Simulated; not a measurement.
**GeH₂+ (doublet): correlated methods under varied settings at angle H2–Ge1–H3 = 104.0°**

What do other methods and options give for GeH₂+ (doublet) at this geometry, and how long do they take?

The runs use an electronic-structure code, Gaussian basis; the settings change from run to run.

14 further runs of the same task are left out: 13 that didn't finish, 1 set aside as unsound or not needed.

**1. The system**

The geometry derives from a PBE0/def2-TZVP stationary point (not a proven minimum). One angle is set to the value named; bond lengths are kept. No spin-orbit coupling is included. The filled d shell of Ge may be among the frozen orbitals whatever the setting's name suggests; the logs give the count.

3 atoms, charge 1, spin multiplicity 2.

Atoms are counted from 1 here; the program's logs count them from 0.

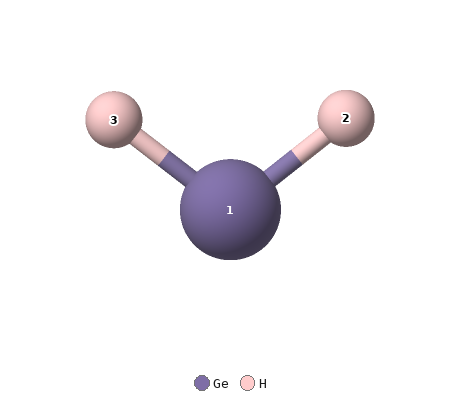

The geometry (germanium purple, hydrogen pink); atoms are numbered from 1 in the order of the file.

**2. HF/def2-SVPD**

File in.yaml:

```yaml
crystal:
  periodic: [false, false, false]
  atoms:
    - {symbol: Ge, position_ang: [0.000000, -0.025795, 0.000000]}
    - {symbol: H, position_ang: [0.000000, 0.929480, -1.222696]}
    - {symbol: H, position_ang: [0.000000, 0.929480, 1.222696]}
basis:
  gaussian: {orbitals: def2-SVPD}
total_charge: 1
magnetization: {spin_polarized: false, initial_magnetization: 1}
hamiltonian: {xc: hf}
output: {orbitals: {seedname: orbitals}}
```

On the command line:

```sh
$ dft run in.yaml --threads 1 --pin off --events-out ev --progress --plain --max-ram 2393MiB
```

The program printed:

```text
Functional definition: HF
  name "HF"
  cite "Fock, Z. Phys. 61, 126 (1930) doi:10.1007/BF01340294"
  parent pbe
  exchange = exact_x
  correlation = 0
527 factors; integrals over basis functions are off by at most 1.2e-3 eV
mean field evaluation 1: about -56488.0209 eV, gradient 7.8e0 eV
mean field evaluation 2: about -56488.0218 eV, gradient 7.8e0 eV
mean field evaluation 4: about -56488.4905 eV, gradient 7.2e-1 eV
mean field evaluation 8: about -56488.4977 eV, gradient 2.1e-1 eV
mean field -56488.49818918 eV, -2075.9140191730 hartree, gradient 1.3e-5 eV, S^2 0.750000; 0 other end points of the search recorded, 0 dependent functions left out
reference -56488.49818918 eV, -2075.9140191730 hartree; 17, 16 occupied and 37, 38 virtual orbitals, 527 factors
Total energy: -56488.49818918 eV, -2075.9140191730 hartree
```

Run time: 0.3 s. Hardware: 1 thread of Intel Xeon 6975P-C, shared host.

**3. MP2 on ROHF/aug-cc-pVDZ**

Edit in.yaml of step 2 so:

```diff
@@ -7,6 +7,5 @@
 basis:
-  gaussian: {orbitals: def2-SVPD}
+  gaussian: {orbitals: aug-cc-pVDZ}
 total_charge: 1
 magnetization: {spin_polarized: false, initial_magnetization: 1}
-hamiltonian: {xc: hf}
-output: {orbitals: {seedname: orbitals}}
+correlation: {method: mp2, electrons: outside_noble_gas}
```

The command is unchanged.

The program printed:

```text
Functional definition: HF
  name "HF"
  cite "Fock, Z. Phys. 61, 126 (1930) doi:10.1007/BF01340294"
  parent pbe
  exchange = exact_x
  correlation = 0
576 factors; integrals over basis functions are off by at most 7.0e-4 eV
mean field evaluation 1: about -56494.2999 eV, gradient 7.5e0 eV
mean field evaluation 2: about -56494.2998 eV, gradient 7.5e0 eV
mean field evaluation 4: about -56494.7987 eV, gradient 6.8e-1 eV
mean field evaluation 8: about -56494.8055 eV, gradient 7.8e-4 eV
mean field -56494.80548811 eV, -2076.1458081336 hartree, gradient 1.9e-6 eV, S^2 0.750000; 0 other end points of the search recorded, 0 dependent functions left out
mean field evaluation 16: about -56494.8726 eV, gradient 1.3e-1 eV
14 core orbitals not correlated: weight in the atoms' cores, before any rotation towards them, 1.000 or more for the frozen orbitals, at most 0.000 for the correlated occupied ones
reference -56494.80548811 eV, -2076.1458081336 hartree; 3, 2 occupied and 37, 38 virtual orbitals, 576 factors
second order -1.69694114 eV of doubles, -0.03194927 eV of singles
Total energy: -56496.53437852 eV, -2076.2093436841 hartree
```

Run time: 0.54 s. Hardware: 1 thread of Intel Xeon 6975P-C, shared host.

**4. FCI/6-31G**

Edit in.yaml of step 3 so:

```diff
@@ -7,5 +7,6 @@
 basis:
-  gaussian: {orbitals: aug-cc-pVDZ}
+  gaussian: {orbitals: 6-31G}
 total_charge: 1
 magnetization: {spin_polarized: false, initial_magnetization: 1}
-correlation: {method: mp2, electrons: outside_noble_gas}
+correlation: {method: fci, electrons: outside_noble_gas}
+output: {forces: true}
```

The command is unchanged.

The program printed:

```text
Functional definition: HF
  name "HF"
  cite "Fock, Z. Phys. 61, 126 (1930) doi:10.1007/BF01340294"
  parent pbe
  exchange = exact_x
  correlation = 0
523 factors; integrals over basis functions are off by at most 5.0e-8 eV
mean field evaluation 1: about -56485.8134 eV, gradient 6.6e0 eV
mean field evaluation 2: about -56485.8309 eV, gradient 6.7e0 eV
mean field evaluation 4: about -56486.1909 eV, gradient 4.9e-1 eV
mean field evaluation 8: about -56486.1937 eV, gradient 4.8e-2 eV
mean field -56486.19372061 eV, -2075.8293315153 hartree, gradient 1.9e-6 eV, S^2 0.750000; 0 other end points of the search recorded, 0 dependent functions left out
mean field evaluation 16: about -56485.8380 eV, gradient 5.7e0 eV
14 core orbitals not correlated: weight in the atoms' cores, before any rotation towards them, 0.998 or more for the frozen orbitals, at most 0.001 for the correlated occupied ones
reference -56486.19372061 eV, -2075.8293315153 hartree; 3, 2 occupied and 16, 17 virtual orbitals, 523 factors
state -56487.63123649 eV, -2075.8821592495 hartree
the calculation of the forces begins
Total energy: -56487.63123649 eV, -2075.8821592495 hartree
Atom 0 at     0.000000    -0.025795     0.000000 Å, force    -0.000000     0.416610     0.000000 eV/Å
Atom 1 at     0.000000     0.929480    -1.222696 Å, force     0.000000    -0.208305    -0.730387 eV/Å
Atom 2 at     0.000000     0.929480     1.222696 Å, force     0.000000    -0.208305     0.730387 eV/Å
Dipole moment:    -0.000000    -0.011071     0.000000 e Å
```

Wall time 0.93 s (1 thread of Intel Xeon 6975P-C, shared host).

From the report: 42,970 determinants, symmetry A1.

**5. HF/6-31G**

Edit in.yaml of step 4 so:

```diff
@@ -10,3 +10,3 @@
 magnetization: {spin_polarized: false, initial_magnetization: 1}
-correlation: {method: fci, electrons: outside_noble_gas}
-output: {forces: true}
+hamiltonian: {xc: hf}
+output: {orbitals: {seedname: orbitals}}
```

Launched as before.

The program printed:

```text
Functional definition: HF
  name "HF"
  cite "Fock, Z. Phys. 61, 126 (1930) doi:10.1007/BF01340294"
  parent pbe
  exchange = exact_x
  correlation = 0
314 factors; integrals over basis functions are off by at most 5.9e-4 eV
mean field evaluation 1: about -56485.8327 eV, gradient 6.7e0 eV
mean field evaluation 2: about -56485.8332 eV, gradient 6.7e0 eV
mean field evaluation 4: about -56486.1900 eV, gradient 5.0e-1 eV
mean field evaluation 8: about -56486.1935 eV, gradient 1.4e-4 eV
mean field -56486.19348872 eV, -2075.8293229935 hartree, gradient 5.5e-6 eV, S^2 0.750000; 0 other end points of the search recorded, 0 dependent functions left out
reference -56486.19348872 eV, -2075.8293229935 hartree; 17, 16 occupied and 16, 17 virtual orbitals, 314 factors
Total energy: -56486.19348872 eV, -2075.8293229935 hartree
```

Wall time 0.21 s (1 thread of Intel Xeon 6975P-C, shared host).

**6. CCSD(T) on UHF/def2-mTZVP**

File in.yaml:

```yaml
crystal:
  periodic: [false, false, false]
  atoms:
    - {symbol: Ge, position_ang: [0.000000, -0.025795, 0.000000]}
    - {symbol: H, position_ang: [0.000000, 0.929480, -1.222696]}
    - {symbol: H, position_ang: [0.000000, 0.929480, 1.222696]}
basis:
  gaussian: {orbitals: def2-mTZVP}
total_charge: 1
magnetization: {spin_polarized: true, initial_magnetization: 1}
correlation: {method: ccsd_t, electrons: outside_noble_gas}
output: {forces: true}
```

Launched as before.

The program printed:

```text
Functional definition: HF
  name "HF"
  cite "Fock, Z. Phys. 61, 126 (1930) doi:10.1007/BF01340294"
  parent pbe
  exchange = exact_x
  correlation = 0
412 factors; integrals over basis functions are off by at most 4.5e-4 eV
mean field evaluation 1: about -56495.0088 eV, gradient 7.1e0 eV
mean field evaluation 2: about -56495.0087 eV, gradient 7.1e0 eV
mean field evaluation 4: about -56495.5201 eV, gradient 1.1e0 eV
mean field evaluation 8: about -56495.5303 eV, gradient 8.8e-4 eV
mean field evaluation 16: about -56495.5306 eV, gradient 2.0e-2 eV
mean field evaluation 32: about -56492.7378 eV, gradient 6.1e-2 eV
mean field -56495.53027740 eV, -2076.1724436485 hartree, gradient 2.8e-6 eV, S^2 0.758464; 2 other end points of the search recorded, 0 dependent functions left out
determinant -56495.53027740 eV, -2076.1724436485 hartree, with singles and doubles -56497.41931797 eV, -2076.2418646090 hartree
determinant -56492.73798068 eV, -2076.0698286369 hartree, with singles and doubles -56495.00617051 eV, -2076.1531830758 hartree
14 core orbitals not correlated: weight in the atoms' cores, before any rotation towards them, 0.999 or more for the frozen orbitals, at most 0.000 for the correlated occupied ones
reference -56495.53027740 eV, -2076.1724436485 hartree; 3, 2 occupied and 25, 26 virtual orbitals, 412 factors
second order -1.37741229 eV of doubles, -0.00000000 eV of singles
cycle   1  -1.87744135 eV  change   -6.9e-2 eV  update   1.3e-2
cycle   2  -1.88444859 eV  change   -7.0e-3 eV  update   4.1e-3
cycle   3  -1.88715232 eV  change   -2.7e-3 eV  update   1.2e-3
cycle   4  -1.88778264 eV  change   -6.3e-4 eV  update   3.9e-4
cycle   5  -1.88794481 eV  change   -1.6e-4 eV  update   1.5e-4
cycle   6  -1.88798678 eV  change   -4.2e-5 eV  update   5.0e-5
cycle   7  -1.88798313 eV  change    3.6e-6 eV  update   1.3e-5
cycle   8  -1.88798031 eV  change    2.8e-6 eV  update   3.4e-6
cycle   9  -1.88797963 eV  change    6.8e-7 eV  update   1.1e-6
perturbative correction -0.03817705 eV, -0.0014029806 hartree
the calculation of the forces begins
Total energy: -56497.45643407 eV, -2076.2432286006 hartree
Atom 0 at     0.000000    -0.025795     0.000000 Å, force    -0.000000     0.597821    -0.000000 eV/Å
Atom 1 at     0.000000     0.929480    -1.222696 Å, force    -0.000000    -0.298911    -0.612564 eV/Å
Atom 2 at     0.000000     0.929480     1.222696 Å, force    -0.000000    -0.298911     0.612564 eV/Å
Dipole moment:     0.000000     0.018248    -0.000000 e Å
```

Run time: 0.93 s. Hardware: 1 thread of Intel Xeon 6975P-C, shared host.

From the report: ⟨S²⟩ of the determinant 0.758 (pure doublet: 0.75); correlation -1.9262 eV; T1 0.017; largest double amplitude 0.05.

**7. CISD/x2c-TZVPPall**

File in.yaml:

```yaml
crystal:
  periodic: [false, false, false]
  atoms:
    - {symbol: Ge, position_ang: [0.000000, -0.025795, 0.000000]}
    - {symbol: H, position_ang: [0.000000, 0.929480, -1.222696]}
    - {symbol: H, position_ang: [0.000000, 0.929480, 1.222696]}
basis:
  gaussian: {orbitals: x2c-TZVPPall}
total_charge: 1
magnetization: {spin_polarized: false, initial_magnetization: 1}
correlation: {active_space: {ras: {orbitals: [2, 1, 59], electrons: 5, max_holes: 2, max_particles: 2}, fixed_orbitals: true}}
scf: {lower_state_search: light}
```

The command is unchanged.

The program printed:

```text
Functional definition: HF
  name "HF"
  cite "Fock, Z. Phys. 61, 126 (1930) doi:10.1007/BF01340294"
  parent pbe
  exchange = exact_x
  correlation = 0
472 factors; integrals over basis functions are off by at most 4.1e-4 eV
mean field evaluation 1: about -57086.5606 eV, gradient 9.1e0 eV
mean field evaluation 2: about -57086.5601 eV, gradient 9.1e0 eV
mean field evaluation 4: about -57087.0428 eV, gradient 1.1e0 eV
mean field evaluation 8: about -57087.0562 eV, gradient 1.6e-4 eV
mean field -57087.05617800 eV, -2097.9106195452 hartree, gradient 1.8e-6 eV, S^2 0.750000; 0 other end points of the search recorded, 0 dependent functions left out
reference -57087.05617800 eV, -2097.9106195452 hartree; 17, 16 occupied and 59, 60 virtual orbitals, 472 factors
state -57089.60435733 eV, -2098.0042634081 hartree
Total energy: -57089.60435733 eV, -2098.0042634081 hartree
Relativity: scalar
```

Run time: 1.2 s. Hardware: 1 thread of Intel Xeon 6975P-C, shared host.

From the report: 10,672 determinants.

**8. The runs in one table**

Where basis and cores are those of an earlier FCI/aug-cc-pVDZ run (-56497.1606 eV), and the state is the same kind, the miss against it is given.

```tsv
level	correlated	functions	energy (eV)	from FCI (meV)	time
HF/def2-SVPD		54	-56488.4982		0.3 s
MP2 on ROHF/aug-cc-pVDZ	outside noble gas	54	-56496.5344	626.2	0.54 s
FCI/6-31G	outside noble gas	33	-56487.6312		0.93 s
HF/6-31G		33	-56486.1935		0.21 s
CCSD(T) on UHF/def2-mTZVP	outside noble gas	42	-56497.4564		0.93 s
CISD/x2c-TZVPPall	outside noble gas	76	-57089.6044		1.2 s
```

**9. Summary of results**

```
quantity                     value
    runs                         6
quickest          HF/6-31G, 0.21 s
 slowest  CISD/x2c-TZVPPall, 1.2 s
```

In words: Total energies in different bases, with other cores or another treatment of relativity can't be set against each other. CISD/x2c-TZVPPall took 6 times as long as HF/6-31G; the jobs differ in more than the method.
